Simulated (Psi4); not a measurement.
# C6H6 (fulvene) at revPBE/def2-SVP

What is the vertical ionisation energy of C6H6 (fulvene) at revPBE/def2-SVP? 

The results are computed with Psi4 1.11.

**What was measured.**

NIST CCCBDB quotes, for the gas: dipole moment 0.42 D.

How close the calculation comes is told below.

### 1 The system as given

C6H6 has 12 atoms, charge 0, and is taken as a singlet. SMILES: `C=C1C=CC=C1`. Geometry: relaxed at PBE0-D4/def2-TZVP.

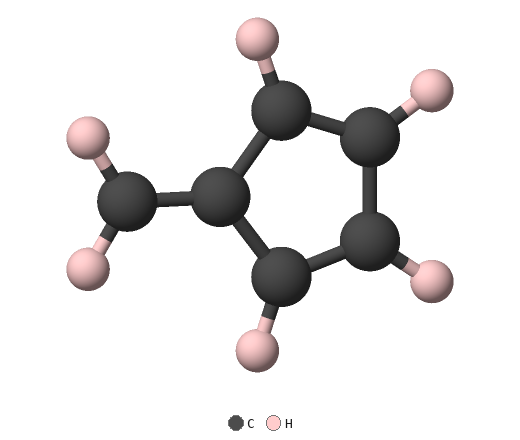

Viewed from a chosen angle; carbon dark grey, hydrogen pink.

### 2 The energy at revPBE/def2-SVP

calc.py reads:

```python
import psi4

psi4.set_memory('1600 MB')
psi4.set_num_threads(1)
psi4.set_output_file('run.log', False)

geom = psi4.geometry("""
0 1
C
C 1 1.336047
C 2 1.464752 1 126.8287
C 3 1.346037 2 107.78541 1 179.96819
C 4 1.466417 3 109.04265 2 0.0041
C 5 1.345999 4 109.04072 3 -0.00142
H 1 1.084226 2 121.33672 6 -0.00042
H 1 1.08432 7 117.32068 2 -179.98648
H 3 1.080512 4 127.64726 5 -179.99396
H 4 1.081752 3 126.40277 9 0.00257
H 5 1.081772 6 126.40885 2 179.99317
H 6 1.080614 5 127.64034 11 -0.01043
symmetry c1
no_reorient
no_com
""")

psi4.set_options({
    'basis': 'def2-SVP',
    'puream': True,
    'e_convergence': 1e-09,
    'd_convergence': 1e-08,
    'scf_type': 'pk',
    'dft_radial_points': 99,
    'dft_spherical_points': 590,
})

e, wfn = psi4.energy("revpbe", molecule=geom, return_wfn=True)
print(f'revpbe energy: {e:.10f} Eh')
for k, v in sorted(psi4.core.scalar_variables().items()):
    print(f'{k:45s} {v:18.10f}')
```

Command:

```console
$ python calc.py
```

run.log:

```text
[...]
  Running in c1 symmetry.
[...]
  Nuclear repulsion =  201.663544855809675
[...]
  Multiplicity = 1
[...]
  Nalpha       = 21
  Nbeta        = 21
[...]
    Number of basis functions: 114
[...]
   @RKS iter   1:  -231.45234232531070    1.71572e-01   7.86854e-03 ADIIS/DIIS
[...]
   @RKS iter  13:  -231.96228311600683   -1.54898e-11   2.95326e-09 DIIS
[...]
    Orbital Energies [Eh]
    ---------------------
    Doubly Occupied:
       1A     -9.924493     2A     -9.917108     3A     -9.903032
       4A     -9.903027     5A     -9.896316     6A     -9.896311
       7A     -0.785548     8A     -0.681981     9A     -0.631648
      10A     -0.564038    11A     -0.482727    12A     -0.471778
      13A     -0.448818    14A     -0.390434    15A     -0.350378
      16A     -0.345448    17A     -0.333667    18A     -0.321623
      19A     -0.301486    20A     -0.235127    21A     -0.191624
[...]
  @RKS Final Energy:  -231.96228311600683
   => Energetics <=
    Nuclear Repulsion Energy =            201.6635448558096755
    One-Electron Energy =                -710.2516363087862601
    Two-Electron Energy =                 311.3013140055667236
    DFT Exchange-Correlation Energy =     -34.6755056685969691
    Empirical Dispersion Energy =           0.0000000000000000
    VV10 Nonlocal Energy =                  0.0000000000000000
    Total Energy =                       -231.9622831160068301
[...]
 Multipole Moments:
 ------------------------------------------------------------------------------------
     Multipole            Electronic (a.u.)      Nuclear  (a.u.)        Total (a.u.)
 ------------------------------------------------------------------------------------
 L = 1.  Multiply by 2.5417464519 to convert [e a0] to [Debye]
 Dipole X            :         -0.0004227            0.0004967            0.0000740
 Dipole Y            :         -0.0000312            0.0000546            0.0000235
 Dipole Z            :          0.9343396           -1.1860569           -0.2517173
 Magnitude           :                                                    0.2517173
[...]
```

On the terminal:

```text
revpbe energy: -231.9622831160 Eh
CURRENT ENERGY                                   -231.9622831160
CURRENT REFERENCE ENERGY                         -231.9622831160
DD SOLVATION ENERGY                                 0.0000000000
DFT FUNCTIONAL TOTAL ENERGY                      -231.9622831160
DFT TOTAL ENERGY                                 -231.9622831160
DFT VV10 ENERGY                                     0.0000000000
DFT XC ENERGY                                     -34.6755056686
GRID ELECTRONS ALPHA                               20.9999993717
GRID ELECTRONS BETA                                20.9999993717
GRID ELECTRONS TOTAL                               41.9999987435
NUCLEAR REPULSION ENERGY                          201.6635448558
ONE-ELECTRON ENERGY                              -710.2516363088
PCM POLARIZATION ENERGY                             0.0000000000
PE ENERGY                                           0.0000000000
SCF ITERATION ENERGY                             -231.9622831160
SCF ITERATIONS                                     13.0000000000
SCF TOTAL ENERGY                                 -231.9622831160
TWO-ELECTRON ENERGY                               311.3013140056
XC GRID RADIAL POINTS                              99.0000000000
XC GRID SPHERICAL POINTS                          590.0000000000
XC GRID TOTAL POINTS                           653121.0000000000
```

It took 26 s on 1 thread of Intel Xeon 6975P-C (Granite Rapids), shared host; peak memory 0.69 GiB.

### 3 The doublet cation: energy and forces at U-revPBE/def2-SVP

job.json reads:

```json
{
 "schema_name": "qcschema_input",
 "schema_version": 1,
 "molecule": {
  "schema_name": "qcschema_molecule",
  "schema_version": 2,
  "symbols": ["C", "C", "C", "C", "C", "C", "H", "H", "H", "H", "H", "H"],
  "geometry": [-1.54598494, -3.01902646, 1.7132257, -0.51003708, -1.01629471, 0.57731133, 1.23380219, 0.81333812, 1.7056668, 1.82320777, 2.52750869, -0.07880158, 0.49416338, 1.88481284, -2.4239517, -0.89119484, -0.21429494, -2.04411675, -2.82211699, -4.2704031, 0.71148189, -1.1440402, -3.45857675, 3.67381656, 1.89426147, 0.74568593, 3.63658895, 3.07061598, 4.13150823, 0.14475302, 0.62965674, 2.95099632, -4.16287768, -2.08701353, -1.17956705, -3.38884586],
  "molecular_charge": 1,
  "molecular_multiplicity": 2,
  "fix_symmetry": "c1",
  "fix_com": true,
  "fix_orientation": true
 },
 "driver": "gradient",
 "model": {
  "method": "revpbe",
  "basis": "def2-SVP"
 },
 "keywords": {
  "reference": "uks",
  "puream": true,
  "e_convergence": 1e-09,
  "d_convergence": 1e-08,
  "scf_type": "pk",
  "dft_radial_points": 99,
  "dft_spherical_points": 590,
  "maxiter": 200
 }
}
```

Command:

```console
$ psi4 --qcschema job.json -n 1 --memory 1600MB
```

stdout (excerpt; [...] marks lines left out):

```text
[...]
  Running in c1 symmetry.
[...]
  Nuclear repulsion =  201.663546934606927
[...]
  Multiplicity = 2
[...]
  Nalpha       = 21
  Nbeta        = 20
[...]
    Number of basis functions: 114
[...]
   @UKS iter   1:  -231.36373473219834    2.60179e-01   6.04249e-03 DIIS/ADIIS
[...]
   @UKS iter  16:  -231.65864910377249   -1.62004e-12   3.10177e-09 DIIS
[...]
   @S^2 Observed:                7.569966478E-01
[...]
  @UKS Final Energy:  -231.65864910377249
   => Energetics <=
    Nuclear Repulsion Energy =            201.6635469346069272
    One-Electron Energy =                -700.5040720792014781
    Two-Electron Energy =                 301.5674056548027693
    DFT Exchange-Correlation Energy =     -34.3855296139807152
    Empirical Dispersion Energy =           0.0000000000000000
    VV10 Nonlocal Energy =                  0.0000000000000000
    Total Energy =                       -231.6586491037724898
[...]
 Multipole Moments:
[...]
  -Total Gradient:
     Atom            X                  Y                   Z
    ------   -----------------  -----------------  -----------------
       1        0.008612285227     0.016688353195    -0.009510737145
       2       -0.003642606056    -0.006975717627     0.003905429764
       3        0.021425772208     0.043869796626    -0.028460231397
       4       -0.002045992819    -0.038003292749     0.069520856509
       5       -0.049128269811    -0.060795312073    -0.013478923829
       6        0.024994210807     0.045622439706    -0.022190956830
       7        0.007751629146     0.007876886960     0.005502150095
       8       -0.002026755857     0.003128929773    -0.011694592875
       9       -0.004767590893    -0.000012035248    -0.012939108291
      10       -0.007553819509    -0.010212896710    -0.000356226932
      11       -0.001507452044    -0.007283759429     0.010283602217
      12        0.007889024350     0.006097444972     0.009418272114
[...]
```

It took 52 s on 1 thread of Intel Xeon 6975P-C (Granite Rapids), shared host; peak memory 0.69 GiB.

### 4 Outcome

At revPBE/def2-SVP:

| quantity | value |
| --- | --- |
| singlet C6H6: total energy | -231.96228 Eh |
| singlet C6H6: dipole moment | 0.64 D |
| singlet C6H6: HOMO energy | -5.21 eV |
| singlet C6H6: LUMO energy | -2.61 eV |
| singlet C6H6: HOMO–LUMO gap | 2.60 eV |
| doublet cation: total energy | -231.65865 Eh |
| doublet cation: HOMO energy (highest over α and β) | -12.29 eV |
| doublet cation: LUMO energy (lowest over α and β) | -11.28 eV |
| doublet cation: ⟨S²⟩ | 0.757 |
| doublet cation: largest force on an atom | 4.079 eV/Å |
| vertical ionisation energy (to the doublet cation) | 8.262 eV |

What this shows: The vertical ionisation energy comes to 8.26 eV (191 kcal/mol). −ε(HOMO) before ionisation, 5.21 eV, is 3.05 eV below this ionisation energy. At revPBE/def2-SVP: The measured dipole moment is 0.42 D (NIST CCCBDB); the computed value is 0.22 D (52 %) too high.
